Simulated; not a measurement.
# C₃H₁₀OSn: one molecule under many settings

Aim: run C₃H₁₀OSn under a spread of inputs, and see what each costs and gives.

Computed with an electronic-structure code, Gaussian basis. Level: the settings change from run to run.

## 1. The relaxed structure

An earlier PBE0-D4 in a triple-zeta def2 set relaxation fixed the geometry. Sn takes a core potential in def2 sets; no spin-orbit term is included.

SMILES `CC(C)[O][SnH3]`, 15 atoms, charge 0, spin multiplicity 1.

Atoms are counted from 1 here; the program's logs count them from 0.

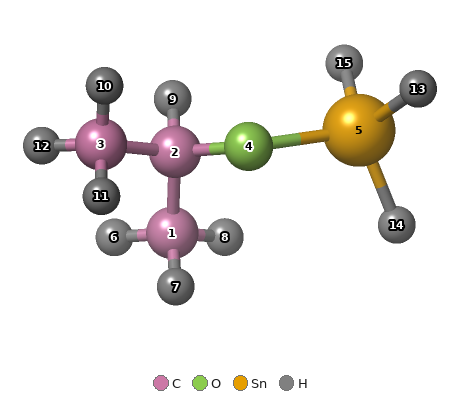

The geometry (carbon pink, oxygen green, tin amber, hydrogen grey); atoms are numbered from 1 in the order of the file.

## 2. PBE0-DH/x2c-TZVPPall

This run has atoms shaken by 0.08 Å, a grid of angular degree 11.

The input, in.yaml:

```yaml
crystal:
  periodic: [false, false, false]
  atoms:
    - {symbol: C, position_ang: [-0.932759, -1.072463, 0.049423]}
    - {symbol: C, position_ang: [0.011564, -0.293077, 0.472887]}
    - {symbol: C, position_ang: [1.268629, -0.743828, 1.404198]}
    - {symbol: O, position_ang: [0.732198, 0.313572, -0.511879]}
    - {symbol: Sn, position_ang: [-0.127221, 1.813719, -1.525662]}
    - {symbol: H, position_ang: [-1.389707, -1.751439, 0.769702]}
    - {symbol: H, position_ang: [-0.424597, -2.016652, -0.595949]}
    - {symbol: H, position_ang: [-1.707140, -0.739982, -0.650549]}
    - {symbol: H, position_ang: [-0.465060, 0.660295, 1.276943]}
    - {symbol: H, position_ang: [1.771496, -0.022064, 1.676181]}
    - {symbol: H, position_ang: [1.688389, -1.628670, 0.673058]}
    - {symbol: H, position_ang: [0.690712, -1.336853, 2.257180]}
    - {symbol: H, position_ang: [1.073723, 2.733906, -2.181153]}
    - {symbol: H, position_ang: [-1.006842, 0.898995, -2.714218]}
    - {symbol: H, position_ang: [-1.420045, 2.571904, -0.514966]}
basis:
  gaussian: {orbitals: x2c-TZVPPall, final_grid: {core_spheres: 5, valence_spheres: 4, degree: 11}}
hamiltonian: {xc: {name: PBE0-DH}}
```

Started as:

```bash
$ dft run in.yaml --threads 4 --pin off --events-out ev --progress --plain --max-ram 11315MiB
```

The log of the run:

```text
Functional definition: PBE0-DH
  name "PBE0-DH"
  cite "Brémond & Adamo, J. Chem. Phys. 135, 024106 (2011) doi:10.1063/1.3604569"
  cite "Perdew, Burke & Ernzerhof, Phys. Rev. Lett. 77, 3865 (1996) doi:10.1103/PhysRevLett.77.3865"
  parameter a = 1/2
  parameter c = 1/8
  exchange = (1 - a)*pbe_x + a*exact_x
  correlation = (1 - c)*pbe_c + c*(mp2_os + mp2_ss)
2102 factors; integrals over basis functions are off by at most 8.6e-4 eV
mean field evaluation 1: about -173363.1207 eV, gradient 6.3e1 eV
mean field evaluation 2: about -173363.2135 eV, gradient 6.3e1 eV
mean field evaluation 4: about -173371.3972 eV, gradient 1.4e1 eV
mean field evaluation 8: about -173371.7781 eV, gradient 1.1e0 eV
mean field evaluation 16: about -173371.7804 eV, gradient 2.9e-4 eV
mean field -173371.78039131 eV, -6371.2954137672 hartree, gradient 5.0e-6 eV, S^2 0.000000; 0 other end points of the search recorded, 0 dependent functions left out
22 core orbitals not correlated: weight in the atoms' cores, before any rotation towards them, 1.000 or more for the frozen orbitals, at most 0.000 for the correlated occupied ones
reference -173371.78041283 eV, -6371.2954145581 hartree; 21, 21 occupied and 281, 281 virtual orbitals, 2102 factors
second order -37.80492029 eV of doubles, -0.00000000 eV of singles
Total energy: -173376.50602787 eV, -6371.4690777075 hartree
Relativity: scalar
```

Run time: 11 s. Hardware: 4 threads of Arm Neoverse V2, shared host; peak memory 1.2 GiB.

## 3. BLYP/def2-TZVP

This run has relativity set to none.

The input, in.yaml:

```yaml
crystal:
  periodic: [false, false, false]
  atoms:
    - {symbol: C, position_ang: [-0.900244, -1.171579, 0.023336]}
    - {symbol: C, position_ang: [0.095443, -0.161708, 0.566750]}
    - {symbol: C, position_ang: [1.163280, -0.826287, 1.411550]}
    - {symbol: O, position_ang: [0.754215, 0.528802, -0.475421]}
    - {symbol: Sn, position_ang: [-0.210892, 1.827024, -1.594886]}
    - {symbol: H, position_ang: [-1.384612, -1.721468, 0.834177]}
    - {symbol: H, position_ang: [-0.390262, -1.886791, -0.627279]}
    - {symbol: H, position_ang: [-1.687784, -0.683901, -0.559791]}
    - {symbol: H, position_ang: [-0.451481, 0.554716, 1.203486]}
    - {symbol: H, position_ang: [1.866839, -0.081381, 1.786734]}
    - {symbol: H, position_ang: [1.719265, -1.548784, 0.808609]}
    - {symbol: H, position_ang: [0.720172, -1.349497, 2.262608]}
    - {symbol: H, position_ang: [1.025940, 2.814137, -2.215672]}
    - {symbol: H, position_ang: [-1.049024, 0.998037, -2.831131]}
    - {symbol: H, position_ang: [-1.292756, 2.657782, -0.563768]}
basis:
  gaussian: {orbitals: def2-TZVP}
hamiltonian: {xc: {name: BLYP}, pseudopotentials: {relativity: none}}
output: {forces: true}
```

Same command.

The log of the run (excerpt; [...] marks lines left out):

```text
Functional definition: BLYP
  name "BLYP"
  cite "Becke, Phys. Rev. A 38, 3098 (1988) doi:10.1103/PhysRevA.38.3098"
  cite "Lee, Yang & Parr, Phys. Rev. B 37, 785 (1988) doi:10.1103/PhysRevB.37.785"
[...]
1519 factors; their error is unknown
[...]
mean field -11150.43770380 eV, -409.7710275767 hartree, gradient 4.2e-5 eV, S^2 0.000000; 0 other end points of the search recorded, 0 dependent functions left out
[...]
reference -11150.43817243 eV, -409.7710447983 hartree; 29, 29 occupied and 205, 205 virtual orbitals, 1519 factors
Total energy: -11150.43817243 eV, -409.7710447983 hartree
Atom 0 at    -0.900244    -1.171579     0.023336 Å, force    -0.255463    -0.213794    -0.088643 eV/Å
Atom 1 at     0.095443    -0.161708     0.566750 Å, force    -0.309332    -0.086943     0.442665 eV/Å
Atom 2 at     1.163280    -0.826287     1.411550 Å, force     0.238721    -0.116971     0.203129 eV/Å
[...]
Atom 5 at    -1.384612    -1.721468     0.834177 Å, force    -0.107700    -0.116184     0.129358 eV/Å
Atom 6 at    -0.390262    -1.886791    -0.627279 Å, force     0.062822    -0.142381    -0.117466 eV/Å
Atom 7 at    -1.687784    -0.683901    -0.559791 Å, force    -0.138671     0.041535    -0.083986 eV/Å
Atom 8 at    -0.451481     0.554716     1.203486 Å, force    -0.103432     0.123098     0.131739 eV/Å
Atom 9 at     1.866839    -0.081381     1.786734 Å, force     0.139862     0.110543     0.087486 eV/Å
Atom 10 at     1.719265    -1.548784     0.808609 Å, force     0.118611    -0.135311    -0.078243 eV/Å
Atom 11 at     0.720172    -1.349497     2.262608 Å, force    -0.053507    -0.094122     0.160366 eV/Å
Atom 12 at     1.025940     2.814137    -2.215672 Å, force     0.194078     0.143706    -0.095689 eV/Å
Atom 13 at    -1.049024     0.998037    -2.831131 Å, force    -0.132426    -0.108197    -0.211054 eV/Å
Atom 14 at    -1.292756     2.657782    -0.563768 Å, force    -0.173613     0.144421     0.148789 eV/Å
Dipole moment:    -0.224672     0.076549    -0.007807 e Å
```

It took 2.8 s on 4 threads of Arm Neoverse V2, shared host.

Largest force 0.825 eV/Å, dipole 1.14 D.

## 4. B3LYP/def2-mTZVPP

Options: unrestricted orbitals, high accuracy, the search for lower states set to off.

Edit in.yaml of step 3 so:

```diff
@@ -19,4 +19,7 @@
 basis:
-  gaussian: {orbitals: def2-TZVP}
-hamiltonian: {xc: {name: BLYP}, pseudopotentials: {relativity: none}}
+  gaussian: {orbitals: def2-mTZVPP}
+magnetization: {spin_polarized: true, initial_magnetization: 0}
+hamiltonian: {xc: {name: B3LYP}}
+accuracy: high
+scf: {lower_state_search: off}
 output: {forces: true}
```

Same command.

The log of the run (excerpt; [...] marks lines left out):

```text
Functional definition: B3LYP
  name "B3LYP"
  cite "Stephens, Devlin, Chabalowski & Frisch, J. Phys. Chem. 98, 11623 (1994) doi:10.1021/j100096a001"
  cite "Becke, Phys. Rev. A 38, 3098 (1988) doi:10.1103/PhysRevA.38.3098"
  cite "Lee, Yang & Parr, Phys. Rev. B 37, 785 (1988) doi:10.1103/PhysRevB.37.785"
  cite "Vosko, Wilk & Nusair, Can. J. Phys. 58, 1200 (1980) doi:10.1139/p80-159"
[...]
3881 factors; integrals over basis functions are off by at most 1.2e-8 eV
[...]
mean field -11156.38251798 eV, -409.9894954681 hartree, gradient 4.6e-8 eV, S^2 0.000000; 0 other end points of the search recorded, 0 dependent functions left out
[...]
reference -11156.38257020 eV, -409.9894973872 hartree; 29, 29 occupied and 138, 138 virtual orbitals, 3881 factors
Total energy: -11156.38257020 eV, -409.9894973872 hartree
[...]
Atom 7 at    -1.687784    -0.683901    -0.559791 Å, force    -0.004815    -0.023563     0.004434 eV/Å
Atom 8 at    -0.451481     0.554716     1.203486 Å, force     0.020913    -0.013142    -0.011654 eV/Å
Atom 9 at     1.866839    -0.081381     1.786734 Å, force     0.015111    -0.008735     0.010804 eV/Å
Atom 10 at     1.719265    -1.548784     0.808609 Å, force     0.018311    -0.004532     0.015911 eV/Å
Atom 11 at     0.720172    -1.349497     2.262608 Å, force     0.011704    -0.009078     0.018388 eV/Å
Atom 12 at     1.025940     2.814137    -2.215672 Å, force     0.045618     0.052373    -0.034868 eV/Å
Atom 13 at    -1.049024     0.998037    -2.831131 Å, force    -0.037613    -0.010341    -0.067361 eV/Å
Atom 14 at    -1.292756     2.657782    -0.563768 Å, force    -0.047103     0.052439     0.022848 eV/Å
Dipole moment:    -0.255122     0.088788    -0.011190 e Å
Checks for a lower state left out: stability, starts, cluster_reference, orbital_swaps, neighbouring_geometries, increment
```

Wall time 12 s (4 threads of Arm Neoverse V2, shared host); peak memory 0.97 GiB.

Largest force 0.620 eV/Å, dipole 1.30 D, ⟨S²⟩ 0.000.

## 5. LC-wPBE/STO-3G

Options: charge +1, multiplicity 2, coordinates scaled by 0.92.

The input, in.yaml:

```yaml
crystal:
  periodic: [false, false, false]
  atoms:
    - {symbol: C, position_ang: [-0.828224, -1.077853, 0.021469]}
    - {symbol: C, position_ang: [0.087807, -0.148772, 0.521410]}
    - {symbol: C, position_ang: [1.070217, -0.760184, 1.298626]}
    - {symbol: O, position_ang: [0.693878, 0.486498, -0.437387]}
    - {symbol: Sn, position_ang: [-0.194020, 1.680862, -1.467295]}
    - {symbol: H, position_ang: [-1.273843, -1.583750, 0.767442]}
    - {symbol: H, position_ang: [-0.359041, -1.735848, -0.577097]}
    - {symbol: H, position_ang: [-1.552761, -0.629189, -0.515007]}
    - {symbol: H, position_ang: [-0.415363, 0.510338, 1.107207]}
    - {symbol: H, position_ang: [1.717492, -0.074871, 1.643796]}
    - {symbol: H, position_ang: [1.581723, -1.424881, 0.743920]}
    - {symbol: H, position_ang: [0.662558, -1.241537, 2.081599]}
    - {symbol: H, position_ang: [0.943865, 2.589006, -2.038418]}
    - {symbol: H, position_ang: [-0.965102, 0.918194, -2.604641]}
    - {symbol: H, position_ang: [-1.189336, 2.445159, -0.518666]}
basis:
  gaussian: {orbitals: STO-3G}
total_charge: 1
magnetization: {spin_polarized: true, initial_magnetization: 1}
hamiltonian: {xc: {name: LC-wPBE}}
output: {forces: true}
```

Same command.

The log of the run (excerpt; [...] marks lines left out):

```text
Functional definition: LC-wPBE
  name "LC-wPBE"
  cite "Vydrov & Scuseria, J. Chem. Phys. 125, 234109 (2006) doi:10.1063/1.2409292"
  cite "Heyd & Scuseria, J. Chem. Phys. 120, 7274 (2004) doi:10.1063/1.1668634"
  cite "Ernzerhof & Perdew, J. Chem. Phys. 109, 3313 (1998) doi:10.1063/1.476928"
  cite "Perdew, Burke & Ernzerhof, Phys. Rev. Lett. 77, 3865 (1996) doi:10.1103/PhysRevLett.77.3865"
  parent pbe
[...]
801 factors; integrals over basis functions are off by at most 4.0e-5 eV
266 factors; integrals over basis functions are off by at most 4.9e-6 eV
[...]
mean field -167550.41592962 eV, -6157.3642156625 hartree, gradient 2.1e-5 eV, S^2 0.752823; 2 other end points of the search recorded, 0 dependent functions left out
[...]
reference -167550.41592962 eV, -6157.3642156627 hartree; 43, 42 occupied and 14, 15 virtual orbitals, 801 factors
[...]
Atom 5 at    -1.273843    -1.583750     0.767442 Å, force    -1.967834    -2.318153     3.646797 eV/Å
Atom 6 at    -0.359041    -1.735848    -0.577097 Å, force     2.122401    -3.358949    -2.763439 eV/Å
Atom 7 at    -1.552761    -0.629189    -0.515007 Å, force    -3.614472     1.910772    -2.480572 eV/Å
Atom 8 at    -0.415363     0.510338     1.107207 Å, force    -2.780924     3.451645     2.685942 eV/Å
Atom 9 at     1.717492    -0.074871     1.643796 Å, force     3.185017     3.171218     1.845388 eV/Å
Atom 10 at     1.581723    -1.424881     0.743920 Å, force     2.485030    -3.242315    -2.414996 eV/Å
Atom 11 at     0.662558    -1.241537     2.081599 Å, force    -1.792117    -2.262696     3.716231 eV/Å
Atom 12 at     0.943865     2.589006    -2.038418 Å, force     1.094793     0.658585    -0.425221 eV/Å
Atom 13 at    -0.965102     0.918194    -2.604641 Å, force    -0.402043    -0.850042    -0.659728 eV/Å
Atom 14 at    -1.189336     2.445159    -0.518666 Å, force    -0.673693     0.317041     0.908134 eV/Å
Dipole moment:    -0.086313    -0.277113     0.278398 e Å
```

It took 2.6 s on 4 threads of Arm Neoverse V2, shared host.

Largest force 6.960 eV/Å, ⟨S²⟩ 0.753.

(Part 1 of 2 ends here.)
